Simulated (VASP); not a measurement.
# Al₂O₃: density of states

Corundum (Al₂O₃) in the trigonal space group R3̄c; a = 4.734 Å and c = 12.903 Å. Calculated in VASP with the LDA functional (9 × 9 × 9 k-points). The cell was relaxed with LDA. Zero is the top of the valence band.

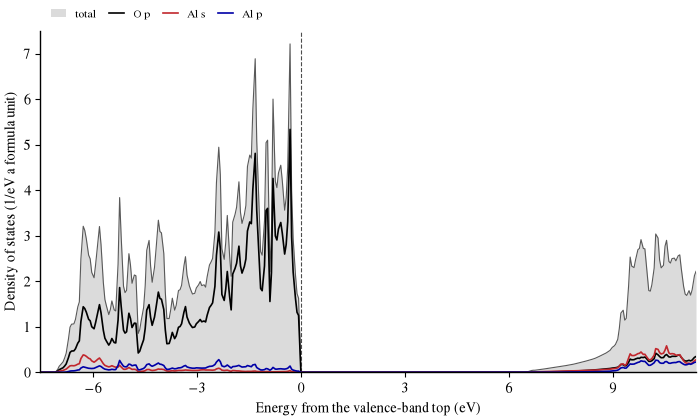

A gap of 6.40 eV parts the filled from the empty states on this mesh. The filled states reach without a break from zero down to about −7.0 eV and hold 18 electrons a formula unit; taken together they are mostly O p (about 60 %). The run's other about 5.9 electrons a formula unit lie deeper. Gaps from LDA tend to fall short of measured ones. Just above the gap the states are so sparse that the curve seems empty up to about 6.7 eV. The curves by orbital and the shares of the total count only what lies inside spheres round the atoms; the rest lies between them.

The run (VASP, SCF and DOS, LDA, Al2O3, 10 atoms, k-mesh 9×9×9, cutoff 520 eV) took 1.8 min on 4 MPI ranks of AMD EPYC 7R43 (Zen 3), shared host.
